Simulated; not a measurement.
# TiAl2O5 (Cmcm): V_Al-V_O, q = 0, part 2 of 2

Wanted: the geometry of V_Al-V_O at charge 0 in TiAl2O5 (Cmcm), and the states that it brings. We take a cell of 96 host atoms with 1 Al and 1 O taken out.

Plane-wave PAW DFT, PBEsol; relaxation and single points of a defect supercell.

So far: Set-up; Geometry, PBEsol.

### 3. Single point on the relaxed structure

Level of this step: plane-wave PAW DFT, PBEsol; single point of a neutral defect supercell on the structure relaxed with PBEsol.

This run also reports how far each state near the gap is spread, and the spin density at the nuclei.

q0_M1.point/input.yaml reads:

```yaml
crystal:
  checkpoint: "../q0_M1.relax_smeared.run"
  host: checkpoint
basis:
  ecutwfc: 420
  xc_grid: 2
hamiltonian:
  xc: pbesol
kpoints:
  mp_grid: { grid: [1, 1, 1] }
magnetization:
  spin_polarized: true
  initial_magnetization: 1
  spin_locking: { lock_magnetization: hard }
scf:
  occupations: { method: fermi_dirac, width: 0.01 }
  max_iter: 60
output:
  forces: true
  eigenvalues: true
  charged_corrections:
    epsilon: [4.04, 4.01, 4.42]
    static_epsilon: [10.47, 9.5, 23.16]
    defect_position: [0.483968, 0.451903, 0.586257]
  eigenstates: { localisation: true }
  populations: true
  efg: {}
checkpoint:
  read: "../q0_M1.relax_smeared.run"
  write: "../q0_M1.point.run"
  compress: false
  write_wavefunctions: false
  write_every: 100000
```

Started as:

```
$ dft run input.yaml --threads 4 --pin off --max-ram 6594MiB --backend cpu --events-out ev --progress --plain --runs-dir out
```

Numbers of over 12 decimals in the logs are rounded to 6 here.

The program printed:

```text
[...]
crystal.checkpoint: the structure is that of <dir>, a `relax` run, at its step 9: its result, under pbesol at a charge of 0 e; 94 atoms read, 0 with a starting moment; crystal.structure_sha256 for this input is
[...]
Crystal: 94 atoms, lattice volume = 975.729 Å³
Basis set: ecut = 420 eV, 19047 PW (Γ), exchange–correlation on 150×144×144 points (8 copies of the dense FFT grid, shifted against one another)
Bands: 378, of which v1, the nominal top of the filled ones, is band 284 counted from 1 (283 counted from 0)
Symmetry: 1 space group operations
[...]
k-points: 1
[...]
Stability of the state it starts from, as read at its close in the collinear treatment: not read negative (Ritz values of 1 − χ₀K, real part plus size of imaginary part, from 0.92 to 1.1, by its mixing steps under no symmetry); [...]
Starting moments: Σ|m| = 1 μB on 94 of 94 sites; this step starts from the density that it was given
[...]
SCF iter   1: F=—  HF=-74974.800460 eV  |F-HF|=—  |Δ(HF+E_count)|=         —  Δρ=4.99e-7 (↑2.48e-7 ↓4.99e-7)  dr2=4.12e-9  dr2_m=6.09e-10  M=1.000 μB ∫|m|=1.145 μB  β_m=0.30  ethr=2.29e-12  ⟨swp⟩=4.0  Hψ=1833  notcnv=0
[...]
SCF iter   3: F=-74974.800460 eV  HF=-74974.800460 eV  |F-HF|=1.44e-9  |Δ(HF+E_count)|=  3.35e-10  Δρ=5.45e-7 (↑1.50e-7 ↓5.45e-7)  dr2=4.32e-9  dr2_m=7.15e-10  M=1.000 μB ∫|m|=1.145 μB  ethr=1.00e-12  ⟨swp⟩=2.0  Hψ=1119  notcnv=0
SCF 1 converged in 3 iterations: F = -74974.800460 eV  dr2 = 4.32e-9
[...]
SCF converged after 3 iterations
[...]
Magnetization: 1.0000 μB (284.0000 up, 283.0000 down)
Absolute magnetization: 1.1485 μB (∫|ρ↑−ρ↓|, with the PAW one-centre terms)
[...]
Per-site moments (μB) at R_I (Å): [(-0.000319103, 0.757538), (-0.00774826, 0.764169), (5.516967279077349e-5, 0.754359), [... 91 left out ...]
Free energy (F): -74974.800460 eV
[...]
Internal energy: -74974.799314 eV  (E = F + TS)
E sigma→0 (E₀):  -74974.799887 eV
Entropy (-TS):   -0.001146 eV (-0.012 meV/atom)
Fermi energy:    6.697415 (↑ 7.881167, ↓ 6.697408) eV
[...]
--- Forces (eV/Å), atoms counted from 1 ---
  atom   1  Ti     0.00279830    -0.00339930    -0.00658962
  atom   2  Ti     0.00858438     0.01032747     0.01797934
  [... 6 atoms left out ...]
  atom   9  O      0.00595879    -0.00120593    -0.00903067
  [... 30 atoms left out ...]
  atom  40  O     -0.00756243     0.00507234     0.00694692
  atom  41  O     -0.01029797     0.00324505    -0.01166476
  [... 3 atoms left out ...]
  atom  45  O     -0.00277592    -0.00318311    -0.00159388
  atom  46  O      0.00269997    -0.00895930     0.00198084
  [... 2 atoms left out ...]
  atom  49  Ti    -0.00395276     0.01228107    -0.00280397
  [... 3 atoms left out ...]
  atom  53  Al     0.00107194     0.00620198    -0.00459600
  [... 2 atoms left out ...]
  atom  56  O      0.00113247     0.00166555    -0.00170155
  atom  57  O      0.00017633     0.00064531     0.00163972
  [... 1 atom left out ...]
  atom  59  O     -0.00035440    -0.00075658    -0.00423601
  [... 35 atoms left out ...]
  max |Σ_I F_I| component: 1.96e-5 eV/Å
--- PAW observables at the nuclei: V_zz in 10²¹ V/m², potentials from the cell's mean, atoms counted from 1 ---
  [... 16 lines on atoms farther from the defect left out ...]
  atom   9  O  V_zz =    +4.993335   η = 0.2071   by run symmetry: allowed
            electrostatic potential = -623.263383 V   contact ρ = 2143.593800 e/Å³   contact ρ_s (e/Å³): all electrons +0.214543, valence +0.577985
  [... 60 lines on atoms farther from the defect left out ...]
  atom  40  O  V_zz =    +2.948329   η = 0.4677   by run symmetry: allowed
[...]
atom  41  O  V_zz =    +4.186606   η = 0.7833   by run symmetry: allowed
[...]
atom  45  O  V_zz =    +2.061801   η = 0.8924   by run symmetry: allowed
[...]
atom  46  O  V_zz =    +2.223622   η = 0.7321   by run symmetry: allowed
[...]
atom  49  Ti V_zz =    +8.929341   η = 0.3418   by run symmetry: allowed
[...]
atom  53  Al V_zz =    +3.694401   η = 0.0938   by run symmetry: allowed
[...]
atom  56  O  V_zz =    +1.144271   η = 0.4753   by run symmetry: allowed
[...]
atom  57  O  V_zz =    +2.221737   η = 0.4082   by run symmetry: allowed
[...]
atom  59  O  V_zz =    -2.147762   η = 0.1799   by run symmetry: allowed
[...]
--- Band table (eV) ---
[...]
--- Löwdin populations: 94 sites ---
  site symbol       q [e]    m [muB]
     0     Ti     10.5738    -0.0012
     1     Ti     10.5713    -0.0163
  [... 6 atoms left out ...]
     8      O      6.6709     0.2554
  [... 30 atoms left out ...]
    39      O      6.6961     0.1593
    40      O      6.6527     0.3189
  [... 3 atoms left out ...]
    44      O      6.5896     0.0440
    45      O      6.5952     0.0009
  [... 2 atoms left out ...]
    48     Ti     10.5984    -0.0001
  [... 3 atoms left out ...]
    52     Al      1.7539     0.0000
  [... 2 atoms left out ...]
    55      O      6.7519     0.0001
    56      O      6.8016    -0.0000
  [... 1 atom left out ...]
    58      O      6.5801     0.0002
  [... 35 atoms left out ...]
  spilling = 0.006196 (of n_electrons = 567.000000)
```

Elapsed: 25 s, on 4 threads of Arm Neoverse V2, shared host; peak memory 2.1 GiB; 97 s of CPU time.

Reading the cycles: dr2 is the Hartree energy of the density residual (eV), the measure of convergence; HF is the Harris–Foulkes estimate of the energy, which meets the free energy F at convergence.

States next to the filling edge at the first k-point, on the run's own zero (eigenstates.tsv). The participation number counts the atoms that a state is spread over, of 94; bands count from 0.

```
spin  band  energy (eV)  occupation  participation  largest share on  share
down   277        6.239        1.00           29.3               O12   0.09
down   278        6.281        1.00           37.5               O13   0.05
down   279        6.362        1.00           29.3               O38   0.09
down   280        6.602        1.00           23.7               O45   0.10
down   281        6.605        1.00           10.6               O40   0.26
down   282        6.652        0.99           11.7                O9   0.20
down   283        6.743        0.01            6.8               O41   0.28
down   284        9.178        0.00            2.1              Ti49   0.68
down   285        9.614        0.00            7.4              Ti79   0.28
down   286        9.789        0.00            2.8              Ti79   0.59
down   287        9.827        0.00            9.8              Ti48   0.22
  up   278        6.252        1.00           33.0               O43   0.07
  up   279        6.270        1.00           38.7               O41   0.06
  up   280        6.339        1.00           28.6               O38   0.10
  up   281        6.431        1.00           22.1                O9   0.14
  up   282        6.467        1.00           11.1               O40   0.26
  up   283        6.585        1.00           36.5               O12   0.07
  up   284        9.177        0.00            2.1              Ti49   0.68
  up   285        9.613        0.00            7.4              Ti79   0.27
  up   286        9.789        0.00            2.8              Ti79   0.59
  up   287        9.826        0.00            9.8              Ti48   0.22
  up   288        9.864        0.00            6.7              Ti48   0.31
```

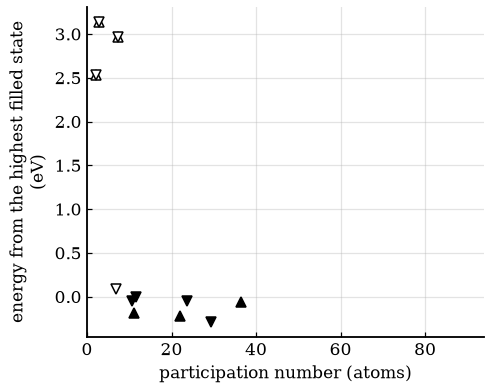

States next to the filling edge at the first k-point: energy against spread. Filled marks are occupied, open marks empty; triangles up and down are the spins.

Under PBEsol at the zone centre alone, the highest filled state is spin down, spread over 12 of 94 atoms, and the lowest empty one, 0.09 eV above it, is spin down, spread over 7 of 94 atoms.

Löwdin populations of the atoms near the centre, and their excess over far atoms of the same element, which can also hold differences between inequivalent host sites (the log counts sites from 0):

```
atom  distance from the centre (Å)  electrons  excess
 O46                          1.97      6.595  -0.128
 O40                          2.37      6.696  -0.028
  O9                          2.38      6.671  -0.053
Al53                          2.42      1.754  -0.024
 O45                          2.57      6.590  -0.134
 O59                          2.80      6.580  -0.143
Ti49                          2.99     10.598   0.021
 O56                          3.10      6.752   0.028
```

The largest moments in the atoms' spheres: O41 0.25, O9 0.20, O40 0.13, O10 0.04, O45 0.04, O14 0.03 μB.

Isotropic hyperfine couplings from the contact spin densities (Fermi contact term with core polarisation, no dipolar part), the largest:

```
atom  isotope  distance from the centre (Å)  contact spin density (e/Å³)  A (MHz)
  O9      17O                          2.38                        0.215    -19.3
 Al6     27Al                          3.66                      -0.0972    -16.8
 O40      17O                          2.37                        0.171    -15.4
Al37     27Al                          3.66                      -0.0812    -14.0
 O41      17O                          3.10                        0.127    -11.4
 Al5     27Al                          3.74                      -0.0487     -8.4
 O45      17O                          2.57                       0.0558     -5.0
Al67     27Al                          3.73                      -0.0279     -4.8
 O14      17O                          4.34                       0.0285     -2.6
 O76      17O                          4.35                       0.0187     -1.7
```

From the caveats of place-levels on the PBEsol run of this state at the zone centre alone, each cut to its opening words:

- charge 0 (1 μB): its only k-point is the zone centre, where a defect's energies can be off by tenths of an eV or more
- charge 0 (1 μB): the far atoms show a dipole or second moment of the defect's charge, for which the correction takes or leaves out 0.963 eV: further moments aren't read, and [...]
- charge 0 (1 μB): flagged: stability check not made

### 4. What came out

```yaml
charge: 0
total_moment: 1.00 μB, locked in the input
energy_gained_in_the_first_finished_relaxation_of_this_state_as_set_up: 5.06 eV, from the randomly displaced start
largest_displacement_from_the_ideal_sites: 0.30 Å
atoms_nearest_to_the_centre: O 1.97, O 2.37, O 2.38, Al 2.42, O 2.57, O 2.80 Å
highest_filled_state_at_the_first_k_point: spin down, spread over 12 of 94 atoms
lowest_empty_state_at_the_first_k_point: 0.09 eV above it, spin down, spread over 7 of 94 atoms
largest_moment_in_an_atom_s_sphere: 0.25 μB on O41
largest_contact_hyperfine_coupling: -19.3 MHz (17O, O9)
```

In words: At charge 0 the cell relaxes by 5.06 eV from its start (a figure that depends in part on that start) in its first finished relaxation; after the last one (PBEsol) atoms stand up to 0.30 Å from the ideal sites; at the first k-point the highest filled state is spread over 12 of 94 atoms and the lowest empty one lies 0.09 eV above it. place-levels (PBEsol) holds charge 0 at 1 μB, and puts (+1/0) at 0.01 eV and (0/−1) at 0.29 eV above the valence top, with a gap of 3.02 eV. The energy fell by 5.063 eV from the randomly displaced start; against the sites as typed, Ti49 ends farthest off, by 0.30 Å, once the mean shift is taken out. Fixed occupations did not converge here, and a width of 0.01 eV did. Keep in mind: sampling at the zone centre alone can move energies of charged and open-shell states by tenths of an eV or more in cells of this size; PBEsol makes the gap too small and tends to spread out bound carriers.

[Logs are printed without paths, hosts, clocks, repeated set-up lines and the standing remarks that a program may print on its own settings, such as how far it seeks lower states.]

[Hosts, paths, dates, database ids (printed as entryN), source tags and the programs' standing remarks are cut or masked in the printed files.]

[A defect's name tells the site on which it was built; relaxed atoms can leave that site.]

[For some hosts the program warned that the k-mesh of the response run may be too coarse for force constants and the static dielectric constant; such warnings are not shown here.]
